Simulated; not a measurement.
# Heat capacity of YZn from its phonons

YZn, cubic, space group Pm3̄m (No. 221), a = 3.521 Å. The phonons behind the curve were computed with PBEsol by linear response on a 4 × 4 × 4 mesh of wavevectors (a plane-wave cutoff of 420 eV and 12 × 12 × 12 k-points), at the computed lattice constants.

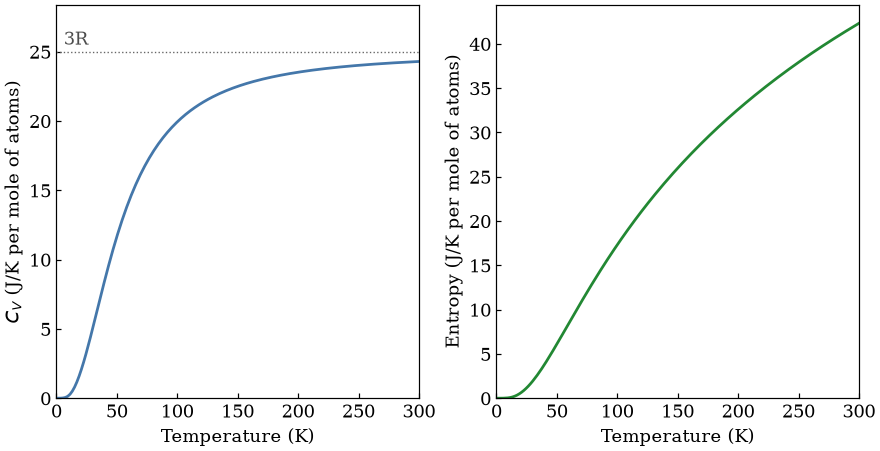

At 300 K the heat capacity is 24.3 J/K per mole of atoms, 97 % of the classical 3R = 24.9. Half of 3R is reached at 53 K and 90 % at 148 K. The highest phonon frequency is 173 cm⁻¹, which corresponds to 248 K: far below that temperature the stiffest modes are hardly excited. The vibrational entropy at 300 K is 42.3 J/K per mole of atoms. The calculation is harmonic and at constant volume, so a measured heat capacity at constant pressure lies somewhat higher at high temperature.

Measured cost: 3.7 min on 4 threads of Arm Neoverse V2, shared host (DFPT phonons, PBEsol, YZn, 2 atoms, k-mesh 12×12×12, cutoff 420 eV, q-mesh 4×4×4).
